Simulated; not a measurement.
**Run report: TaSi₅₃ (charge +1), single-point calculation (part 1 of 2)**

TaSi₅₃ (defect cell, 54 atoms in the cell, total charge +1), computed with DFT PBE, scalar-relativistic, plane waves, PAW, spin-polarised.

The structure derives from an entry of the Crystallography Open Database. Figures and captions count atoms from 1; the log counts them from 0 in places.

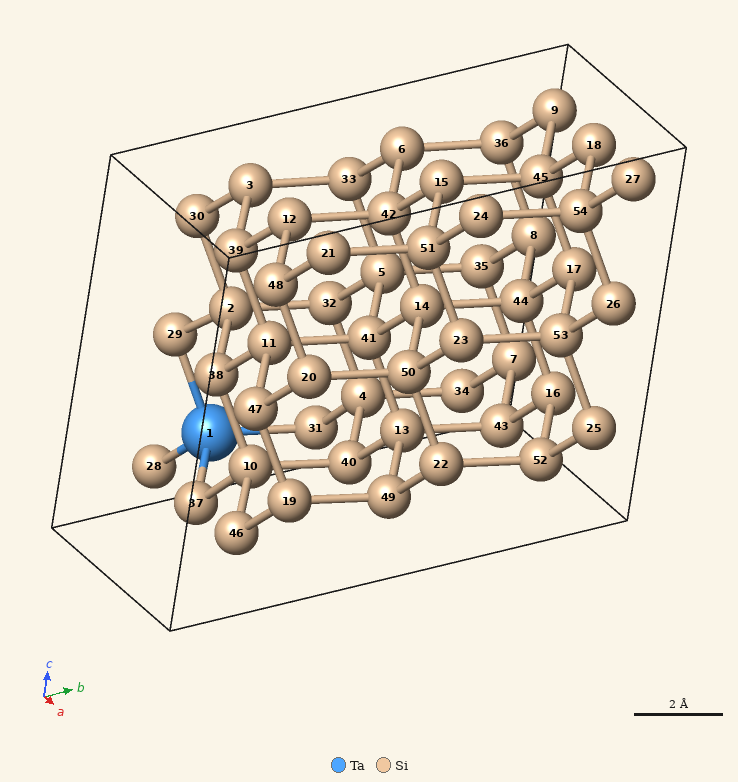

Figure 1. The structure (ball-and-stick view of the cell of the calculation, seen slightly off an axis; atoms are numbered from 1 in the order of the input). Near neighbours in the crystal (not all of them lie inside the picture): Ta has 4 Si at 2.49 Å; Si has 4 Si at 2.34 to 2.36 Å; Si has 3 Si at 2.34 Å and 1 Ta at 2.49 Å.

Input file
```yaml
crystal:
  lattice:
    - [0.0, 8.14068, 8.14068]
    - [8.14068, 0.0, 8.14068]
    - [8.14068, 8.14068, 0.0]
  atoms:
    - { symbol: Ta, position: [0.2496676216, 0.2498155797, 0.2503278516], spin: 0.33 }
    - { symbol: Si, position: [0.2514564619, 0.2515620568, 0.583478168] }
    - { symbol: Si, position: [0.2515511027, 0.2515380304, 0.9137112283] }
    - { symbol: Si, position: [0.2515034078, 0.5831609286, 0.2515131732] }
    - { symbol: Si, position: [0.2498280604, 0.5833997892, 0.5833412032] }
    - { symbol: Si, position: [0.2515373778, 0.5833732393, 0.9134863523] }
    - { symbol: Si, position: [0.251511064, 0.9134592222, 0.2514666394] }
    - { symbol: Si, position: [0.2515431377, 0.913680048, 0.5831827571] }
    - { symbol: Si, position: [0.2499085499, 0.9167116236, 0.9166365689] }
    - { symbol: Si, position: [0.5831602165, 0.2515034091, 0.2515172921] }
    - { symbol: Si, position: [0.5833167728, 0.2500303852, 0.5832763798] }
    - { symbol: Si, position: [0.5832384653, 0.251590565, 0.9135872036] }
    - { symbol: Si, position: [0.5833161787, 0.5832979426, 0.2499884317] }
    - { symbol: Si, position: [0.5833135191, 0.583404219, 0.5832579287] }
    - { symbol: Si, position: [0.5834487825, 0.5835256701, 0.9165024821] }
    - { symbol: Si, position: [0.5833080517, 0.9135945996, 0.2514142351] }
    - { symbol: Si, position: [0.5834577686, 0.9164747258, 0.5835188794] }
    - { symbol: Si, position: [0.5834814534, 0.9164519893, 0.9164355274] }
    - { symbol: Si, position: [0.9135754843, 0.2514810248, 0.2515328403] }
    - { symbol: Si, position: [0.9134997628, 0.2516394614, 0.583346349] }
    - { symbol: Si, position: [0.9166455117, 0.249959012, 0.9167056327] }
    - { symbol: Si, position: [0.9136736377, 0.5832061867, 0.2514689317] }
    - { symbol: Si, position: [0.9163980478, 0.5835472247, 0.5835249316] }
    - { symbol: Si, position: [0.9164232132, 0.5834890831, 0.9164929856] }
    - { symbol: Si, position: [0.9166504017, 0.9166686139, 0.2498759036] }
    - { symbol: Si, position: [0.916408897, 0.9164763525, 0.5835374343] }
    - { symbol: Si, position: [0.9166924776, 0.9167475875, 0.9165839996] }
    - { symbol: Si, position: [0.1615808638, 0.1614987705, 0.1617279286], spin: 0.2 }
    - { symbol: Si, position: [0.1615038965, 0.1616314278, 0.5153529667], spin: 0.2 }
    - { symbol: Si, position: [0.1672129234, 0.1672894286, 0.8328921882] }
    - { symbol: Si, position: [0.1617893568, 0.514802787, 0.1615533085], spin: 0.2 }
    - { symbol: Si, position: [0.1659752198, 0.5004857269, 0.500457763] }
    - { symbol: Si, position: [0.1660046728, 0.5004929875, 0.833012749] }
    - { symbol: Si, position: [0.1672290102, 0.8325635243, 0.1672277038] }
    - { symbol: Si, position: [0.165965288, 0.8330825922, 0.5003823272] }
    - { symbol: Si, position: [0.1672603205, 0.8328005608, 0.8326105818] }
    - { symbol: Si, position: [0.5146718997, 0.1617417861, 0.1617139129], spin: 0.2 }
    - { symbol: Si, position: [0.5004098032, 0.1660564827, 0.5004393882] }
    - { symbol: Si, position: [0.5005050046, 0.1660574474, 0.8329664758] }
    - { symbol: Si, position: [0.5004332476, 0.5004006878, 0.1660898705] }
    - { symbol: Si, position: [0.4998640915, 0.5000491362, 0.5000180833] }
    - { symbol: Si, position: [0.5004478634, 0.5004926105, 0.8329501395] }
    - { symbol: Si, position: [0.5004518054, 0.8329682114, 0.1660000909] }
    - { symbol: Si, position: [0.5004975, 0.8330916842, 0.5002931702] }
    - { symbol: Si, position: [0.4999482052, 0.8333173318, 0.8333243779] }
    - { symbol: Si, position: [0.8326024028, 0.1672483746, 0.1672802611] }
    - { symbol: Si, position: [0.8330067511, 0.1660500953, 0.5004589736] }
    - { symbol: Si, position: [0.8326404801, 0.1673301771, 0.8327557228] }
    - { symbol: Si, position: [0.8329832228, 0.5004097071, 0.1660582183] }
    - { symbol: Si, position: [0.8329581678, 0.500564326, 0.5003751805] }
    - { symbol: Si, position: [0.8332532201, 0.5000186439, 0.8333452084] }
    - { symbol: Si, position: [0.832746326, 0.8326495578, 0.1671914558] }
    - { symbol: Si, position: [0.833279509, 0.8333538928, 0.4999590162] }
    - { symbol: Si, position: [0.833295048, 0.8333118074, 0.833350586] }
magnetization:
  spin_polarized: true
total_charge: 1
basis:
  ecutwfc: 420
  fft_grid_basis: typed
kpoints:
  mp_grid: { grid: [1, 1, 1] }
hamiltonian:
  xc: pbe
  pseudopotentials: { kind: paw }
scf:
  occupations: { method: gaussian, width: 0.05 }
output:
  forces: true
  stress: false
  eigenvalues: true
  bader: true
  write_density: true
  volumetric_format: npy
  populations: true
```

Launch command:
```bash
dft run input.yaml --threads 4 --pin off --max-ram 10240MiB --backend cpu --events-out ev --progress --plain --runs-dir out
```

What the program printed
```
Engine: dft, x86_64-unknown-linux-gnu
Pseudopotentials: kind: paw
Pseudopotential: Ta, paw, valence charge 13, recommended cutoff 420 eV (normal), Ta.paw
Pseudopotential: Si, paw, valence charge 4, recommended cutoff 420 eV (normal), Si.paw
Functional definition: PBE
  parameter kappa = 0.804
  parameter beta = 0.06672455060314922
  exchange = pbe_x(kappa = kappa, mu = beta*pi^2/3)
  correlation = pbe_c(beta = beta)
Crystal: 54 atoms, lattice volume = 1078.977 Å³
Basis set: ecut = 420 eV, 21187 PW (Γ), exchange–correlation on 160×160×160 points (8 copies of the dense FFT grid, shifted against one another)
Bands: 167, of which v1, the nominal top of the filled ones, is band 112 counted from 1 (111 counted from 0)
Symmetry: 1 space group operations
Space group: P1 (ITA 1), of the structure as read, at distance tolerance 1.0e-4 Å
Magnetic group: BNS 1.1 (UNI 1), of the structure as read, at distance tolerance 1.0e-4 Å
k-points: 1
Non-local potential: Ta, projectors of the file, l = 0: 3, l = 1: 2, l = 2: 2, l = 3: 1
Non-local potential: Si, projectors of the file, l = 0: 2, l = 1: 2, l = 2: 2
PAW form: soft (Blöchl's): semilocal exchange-correlation on the pseudo side does not see the compensation charge
PAW one-centre angular grid: Ta, 590 points (default); XC on 64 Gauss nodes
PAW one-centre angular grid: Si, 110 points (default); XC on 64 Gauss nodes
Initial density: superposition of atomic densities (chi_scale 0.1, normalization cell, long waves kept (reshape's long-wave potential 0.11 eV rms))
Starting moments: Σ|m| = 1.13 μB on 5 of 54 sites
Initial wavefunctions: pseudopotential atomic-orbital guess
Functional: x = pbe(κ = 0.804, μ = 0.2195149727645171), c = pbe(β = 0.06672455060314922)
SCF iter   1: F=—  HF=-43614.478824 eV  |F-HF|=—  |Δ(HF+E_count)|=         —  Δρ=2.67e-2 (↑2.67e-2 ↓2.49e-2)  dr2=3.54e1  dr2_m=2.43e-1  M=2.539 μB ∫|m|=2.543 μB  β_m=0.30  ethr=3.10e-3  ⟨swp⟩=6.0  Hψ=1542  notcnv=0  defer=7
Mixer restart at iter 1: flushing history
preconditioner: auto → Resta (q_TF=auto, 2.099 Å⁻¹)  ε∞=6.1  [insulator: Δε(μ)=0.342 eV  Ē_g=7.376 eV  σ=0.050 eV  W_gap=0.57  n_scr=168 (ndim 8)  ℏωp=16.6 eV  f_vac=0.000  D(μ)=60.67/eV (n_scr^D=608)  ε∞_Penn≈6.1]
spin=Collinear: Resta preconditioning applied to the charge; magnetization (m = ρ↑ − ρ↓) channel mixes plain (no charge-response kernel on spin).
SCF iter   2: F=—  HF=-43616.776596 eV  |F-HF|=—  |Δ(HF+E_count)|=    2.30e0  Δρ=1.93e-2 (↑1.93e-2 ↓1.91e-2)  dr2=1.72e1  dr2_m=2.78e-2  M=1.968 μB ∫|m|=1.976 μB  β_m=0.65  ethr=3.10e-3  ⟨swp⟩=2.5  Hψ=436  notcnv=0  defer=50
SCF iter   3: F=—  HF=-43618.647470 eV  |F-HF|=—  |Δ(HF+E_count)|=    1.87e0  Δρ=3.91e-3 (↑3.91e-3 ↓3.22e-3)  dr2=1.13e0  dr2_m=1.17e-2  M=1.756 μB ∫|m|=1.788 μB  β_m=0.67  ethr=3.10e-3  ⟨swp⟩=2.5  Hψ=540  notcnv=0  defer=94
SCF iter   4: F=—  HF=-43618.703828 eV  |F-HF|=—  |Δ(HF+E_count)|=   5.64e-2  Δρ=2.55e-3 (↑2.55e-3 ↓1.37e-3)  dr2=3.03e-1  dr2_m=1.96e-2  M=0.592 μB ∫|m|=0.724 μB  β_m=0.84  ethr=5.05e-4  ⟨swp⟩=3.0  Hψ=598  notcnv=0  defer=94
SCF iter   5: F=—  HF=-43618.786297 eV  |F-HF|=—  |Δ(HF+E_count)|=   8.25e-2  Δρ=5.13e-4 (↑5.13e-4 ↓4.29e-4)  dr2=1.97e-2  dr2_m=1.90e-4  M=0.882 μB ∫|m|=0.935 μB  β_m=0.87  ethr=1.35e-4  ⟨swp⟩=2.0  Hψ=464  notcnv=0  defer=94
SCF iter   6: F=—  HF=-43618.798534 eV  |F-HF|=—  |Δ(HF+E_count)|=   1.22e-2  Δρ=1.65e-4 (↑1.65e-4 ↓1.19e-4)  dr2=2.36e-3  dr2_m=2.74e-5  M=0.763 μB ∫|m|=0.816 μB  β_m=0.93  ethr=8.78e-6  ⟨swp⟩=2.0  Hψ=556  notcnv=0  defer=94
SCF iter   7: F=—  HF=-43618.800201 eV  |F-HF|=—  |Δ(HF+E_count)|=   1.67e-3  Δρ=6.14e-5 (↑6.14e-5 ↓2.72e-5)  dr2=1.75e-4  dr2_m=9.66e-6  M=0.699 μB ∫|m|=0.753 μB  β_m=0.97  ethr=1.05e-6  ⟨swp⟩=2.0  Hψ=509  notcnv=0  defer=94
SCF iter   8: F=—  HF=-43618.800284 eV  |F-HF|=—  |Δ(HF+E_count)|=   8.24e-5  Δρ=7.32e-6 (↑7.32e-6 ↓7.03e-6)  dr2=2.75e-6  dr2_m=9.33e-8  M=0.703 μB ∫|m|=0.755 μB  β_m=0.96  ethr=7.80e-8  ⟨swp⟩=2.0  Hψ=466  notcnv=0  defer=94
SCF iter   9: F=—  HF=-43618.800260 eV  |F-HF|=—  |Δ(HF+E_count)|=   2.33e-5  Δρ=7.26e-6 (↑7.26e-6 ↓2.01e-6)  dr2=6.31e-7  dr2_m=1.44e-7  M=0.701 μB ∫|m|=0.753 μB  β_m=0.98  ethr=1.23e-9  ⟨swp⟩=2.0  Hψ=559  notcnv=0  defer=94
SCF iter  10: F=—  HF=-43618.800261 eV  |F-HF|=—  |Δ(HF+E_count)|=   6.77e-7  Δρ=6.58e-6 (↑6.58e-6 ↓9.96e-7)  dr2=4.58e-7  dr2_m=1.20e-7  M=0.701 μB ∫|m|=0.752 μB  β_m=0.99  ethr=2.82e-10  ⟨swp⟩=2.0  Hψ=560  notcnv=0  defer=94
SCF iter  11: F=—  HF=-43618.800262 eV  |F-HF|=—  |Δ(HF+E_count)|=   4.62e-7  Δρ=6.34e-6 (↑6.34e-6 ↓7.92e-7)  dr2=3.89e-7  dr2_m=1.10e-7  M=0.700 μB ∫|m|=0.752 μB  β_m=1.00  ethr=2.04e-10  ⟨swp⟩=2.0  Hψ=560  notcnv=0  defer=94
SCF iter  12: F=—  HF=-43618.800263 eV  |F-HF|=—  |Δ(HF+E_count)|=   1.49e-6  Δρ=6.10e-6 (↑6.10e-6 ↓9.53e-7)  dr2=3.85e-7  dr2_m=1.02e-7  M=0.700 μB ∫|m|=0.752 μB  β_m=1.00  ethr=1.74e-10  ⟨swp⟩=3.0  Hψ=786  notcnv=0  defer=94
SCF iter  13: F=—  HF=-43618.800267 eV  |F-HF|=—  |Δ(HF+E_count)|=   4.17e-6  Δρ=5.24e-6 (↑5.24e-6 ↓1.17e-6)  dr2=3.35e-7  dr2_m=7.64e-8  M=0.700 μB ∫|m|=0.752 μB  β_m=0.29  ethr=1.72e-10  ⟨swp⟩=4.0  Hψ=819  notcnv=0  defer=94
SCF iter  14: F=—  HF=-43618.800271 eV  |F-HF|=—  |Δ(HF+E_count)|=   3.47e-6  Δρ=4.25e-6 (↑4.25e-6 ↓1.27e-6)  dr2=1.88e-7  dr2_m=5.22e-8  M=0.700 μB ∫|m|=0.752 μB  β_m=1.00  ethr=1.49e-10  ⟨swp⟩=4.0  Hψ=819  notcnv=0  defer=94
SCF iter  15: F=—  HF=-43618.800276 eV  |F-HF|=—  |Δ(HF+E_count)|=   5.11e-6  Δρ=4.89e-6 (↑4.89e-6 ↓1.29e-6)  dr2=5.33e-7  dr2_m=6.94e-8  M=0.701 μB ∫|m|=0.753 μB  β_m=0.47  ethr=8.40e-11  ⟨swp⟩=4.0  Hψ=982  notcnv=0  defer=94  recentre
SCF iter  16: F=—  HF=-43618.800275 eV  |F-HF|=—  |Δ(HF+E_count)|=   1.16e-6  Δρ=3.53e-6 (↑3.53e-6 ↓7.09e-7)  dr2=1.16e-7  dr2_m=3.63e-8  M=0.700 μB ∫|m|=0.753 μB  β_m=1.00  ethr=8.40e-11  ⟨swp⟩=4.0  Hψ=831  notcnv=0  defer=94
SCF iter  17: F=—  HF=-43618.800276 eV  |F-HF|=—  |Δ(HF+E_count)|=   1.63e-6  Δρ=7.56e-6 (↑7.56e-6 ↓1.26e-6)  dr2=9.36e-7  dr2_m=1.55e-7  M=0.701 μB ∫|m|=0.754 μB  β_m=1.00  ethr=5.17e-11  ⟨swp⟩=4.5  Hψ=1012  notcnv=0  defer=94  recentre
SCF iter  18: F=—  HF=-43618.800277 eV  |F-HF|=—  |Δ(HF+E_count)|=   5.82e-7  Δρ=5.29e-6 (↑5.29e-6 ↓7.96e-7)  dr2=4.14e-7  dr2_m=7.67e-8  M=0.701 μB ∫|m|=0.754 μB  β_m=0.38  ethr=5.17e-11  ⟨swp⟩=4.0  Hψ=885  notcnv=0  defer=94
SCF iter  19: F=—  HF=-43618.800278 eV  |F-HF|=—  |Δ(HF+E_count)|=   9.20e-7  Δρ=6.80e-6 (↑6.80e-6 ↓1.69e-6)  dr2=9.74e-7  dr2_m=1.36e-7  M=0.702 μB ∫|m|=0.755 μB  β_m=1.00  ethr=5.17e-11  ⟨swp⟩=4.0  Hψ=926  notcnv=0  defer=94  recentre
SCF iter  20: F=—  HF=-43618.800279 eV  |F-HF|=—  |Δ(HF+E_count)|=   1.44e-6  Δρ=3.20e-6 (↑3.20e-6 ↓1.23e-6)  dr2=2.59e-7  dr2_m=3.67e-8  M=0.702 μB ∫|m|=0.755 μB  β_m=1.00  ethr=5.17e-11  ⟨swp⟩=4.0  Hψ=883  notcnv=0  defer=94
SCF iter  21: F=—  HF=-43618.800279 eV  |F-HF|=—  |Δ(HF+E_count)|=   2.43e-7  Δρ=8.40e-7 (↑8.40e-7 ↓3.49e-7)  dr2=1.27e-8  dr2_m=2.38e-9  M=0.701 μB ∫|m|=0.754 μB  β_m=1.00  ethr=5.17e-11  ⟨swp⟩=4.0  Hψ=814  notcnv=0  defer=94
SCF iter  22: F=—  HF=-43618.800280 eV  |F-HF|=—  |Δ(HF+E_count)|=   3.71e-8  Δρ=3.15e-7 (↑3.15e-7 ↓1.77e-7)  dr2=3.59e-9  dr2_m=4.58e-10  M=0.701 μB ∫|m|=0.754 μB  β_m=1.00  ethr=5.69e-12  ⟨swp⟩=4.0  Hψ=831  notcnv=0  defer=94
SCF iter  23: F=—  HF=-43618.800280 eV  |F-HF|=—  |Δ(HF+E_count)|=  9.68e-10  Δρ=3.54e-7 (↑3.54e-7 ↓8.47e-8)  dr2=4.33e-9  dr2_m=2.94e-10  M=0.701 μB ∫|m|=0.754 μB  β_m=0.96  ethr=1.60e-12  ⟨swp⟩=10.0  Hψ=2147  notcnv=0
SCF iter  24: F=-43618.800280 eV  HF=-43618.800280 eV  |F-HF|=4.37e-11  |Δ(HF+E_count)|=   3.14e-9  Δρ=1.11e-7 (↑1.11e-7 ↓2.60e-8)  dr2=1.86e-10  dr2_m=3.37e-11  M=0.701 μB ∫|m|=0.754 μB  ethr=1.60e-12  ⟨swp⟩=4.5  Hψ=1121  notcnv=0
SCF 1 converged in 24 iterations: F = -43618.800280 eV  dr2 = 1.86e-10
  greatest PAW one-centre occupation: 1.000 electrons in one spin orbital (limit 2), on the Ta atom at site 0 (counted from 0), in its partial waves of l = 0
```

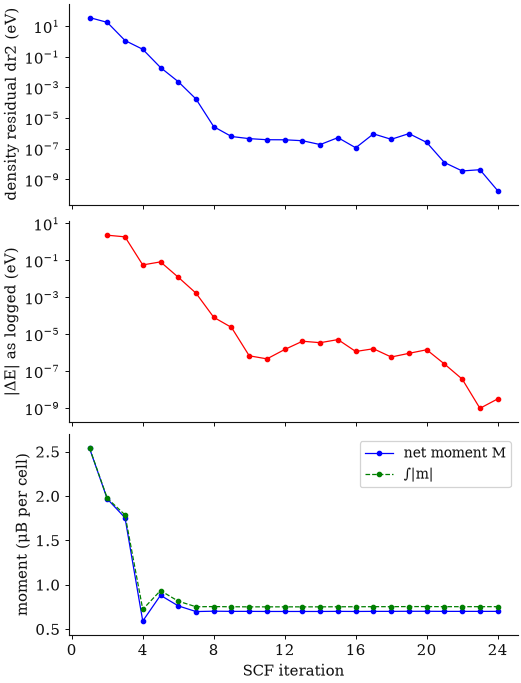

Figure 2. Convergence of the self-consistent field: density residual dr2, size of the energy change and magnetic moment against the SCF iteration. The residual falls unevenly and jumps up by a factor of two or more 3 times on the way down. The net moment goes from 2.5 to 0.7 μB per cell.

```
SCF converged after 24 iterations
Magnetization: 0.7011 μB (112.3505 up, 111.6495 down)
Absolute magnetization: 0.7555 μB (∫|ρ↑−ρ↓|, with the PAW one-centre terms)
Spin contamination: 0.0061 ħ² per cell (⟨S²⟩ above its minimum at these occupations)
Per-site moments (μB) at R_I (Å): [(0.19617832205393362, 1.0274953012638686), (0.003976958691021509, 0.963515972890156), (0.003939199152966256, 0.9635790861375892), (0.003989486108880766, 0.9635507062452048), (0.001223981591923426, 0.968027642390449), (0.0021569503536787078, 0.9636355134778002), (0.004011565331891548, 0.9635771165614392), (0.0021635787140557162, 0.9633665807430679), (0.002136822222143292, 0.9695336919258134), (0.0020945045617431195, 0.9636020181955831), (0.0012284795132613854, 0.968182725119701), (0.003995690463559699, 0.9638727443703421), (0.0012222368888074482, 0.9680932454940582), (0.0012211844990577011, 0.9680063988987835), (0.0022864451905621817, 0.9677769754423565), (0.0038387971523110307, 0.9639364407842659), (0.0022122966734294354, 0.9677093028647146), (0.002135720485364575, 0.9676922579442306), (0.002130069415439885, 0.963480462644817), (0.004030811604864948, 0.963532920652772), (0.0021222073486297562, 0.9696111520698258), (0.003852363002278814, 0.9638700025167609), (0.0020787178196740586, 0.9677230055802222), (0.0022192334680431617, 0.9676946442435064), (0.002071679451074248, 0.969702198066126), (0.002135066161267232, 0.9676602466149725), (0.0020904435242974887, 0.9696383740814759), (-0.0005860085693827667, 0.963480462644817), (-0.0006103609023147355, 0.9633665807430679), (0.001180279617188576, 0.9671229063336844), (-0.0005755463636340814, 0.9635507062452048), (0.0024305211373699957, 0.9652811894933457), (0.0025747512099225474, 0.9651373428258314), (0.0012965469104564984, 0.967109379139856), (0.002537633770241105, 0.9652535097716963), (0.0008580662560651645, 0.9672042605874397), (-0.0005522105287099395, 0.9636020181955831), (0.0025234691783263805, 0.9652658780612621), (0.0023956995688421408, 0.9651363627091829), (0.00236576818884246, 0.9651686820382526), (0.0021121246263510586, 0.9694527326362481), (0.0024439346896183924, 0.9651911872904622), (0.0022322014180509407, 0.9651692043874555), (0.0024192177051279027, 0.9651080170212), (0.002252395993594961, 0.9685238438560266), (0.0009390046591719721, 0.9672591888428075), (0.0024857479034008684, 0.9652850336292955), (0.0012882662951060222, 0.9671075777507786), (0.0023487881672066236, 0.9651706926701198), (0.0022728548311354577, 0.9652080378477903), (0.0022674080492515467, 0.9685590628711834), (0.0013665903254485687, 0.9672441715048921), (0.0023131588278952377, 0.9686310286662653), (0.0022938589528395574, 0.9686560132523024)]
Free energy (F): -43618.800280 eV
Harris-Foulkes:  -43618.800280 eV  (|F-HF|=4.37e-11)
Internal energy: -43618.744064 eV  (E = F + TS)
```

Timing: the run behind this (54 atoms in its input) took 3.1 min of wall time on 4 threads of Intel Xeon 6975P-C (Granite Rapids), with a peak memory of 1.6 GiB. The host was shared, so the time is rough. The program was a development build.
